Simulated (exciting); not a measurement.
# X-ray absorption near the I L₃ edge of NaI: the core exciton

NaI in the cubic space group Fm3̄m; a = 6.473 Å. The absorbing I atom has six Na at 3.24 Å as nearest neighbours. The all-electron program exciting solved the Bethe–Salpeter equation for the I L₃ edge on PBEsol bands, with 25 empty bands on 4 × 4 × 4 k-points and a Lorentzian half width of 1.54 eV. One curve leaves out the interaction between the excited electron and the core hole.

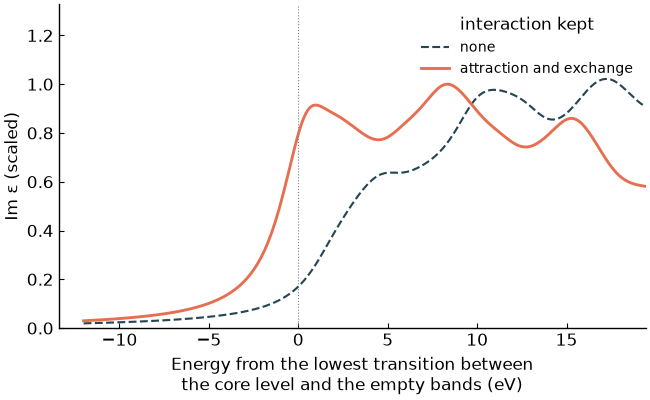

In the range drawn the curve without any interaction is highest at 11.0 and 17.2 eV, the one with the full interaction at 8.3 eV. Of the absorption drawn, the part below 3 eV rises from 11 to 26 %: the attraction between the electron and the hole moves weight down. The first bright line lies 0.7 eV below the plot's zero: there the electron is bound to the core hole, though the broadening merges the line with its neighbours. On 64 k-points such energies aren't converged. Leaving out the exchange part of the interaction changes the curve by at most 1 % of its height. With 64 k-points the small features at higher energy aren't all real. Absolute edge energies aren't given, since Kohn–Sham levels miss them by far.

Unless a measurement is named, the values are calculated.

Wall times in the study that this comes from, which may hold more runs than are used here (exciting, PBEsol, LAPW, NaI, 2 atoms, k-mesh 4×4×4), on shared hosts:

| run | empty bands | hardware | runs | wall time |
| --- | --- | --- | --- | --- |
| SCF | – | 4 MPI ranks of Intel Xeon at 2.70GHz | 2 | 27 to 30 s each |
| core-level BSE | 25 | 4 MPI ranks of Intel Xeon at 2.70GHz | 1 | 25 min |
| independent-particle core spectrum, from stored matrix elements | 25 | 4 threads of Intel Xeon at 2.70GHz | 1 | 3 s |
| core-level BSE without exchange, from stored matrix elements | 25 | 4 threads of Intel Xeon at 2.70GHz | 1 | 6.4 min |

Each time is that of one step. Some steps read the files of earlier runs, which need not all be listed here.
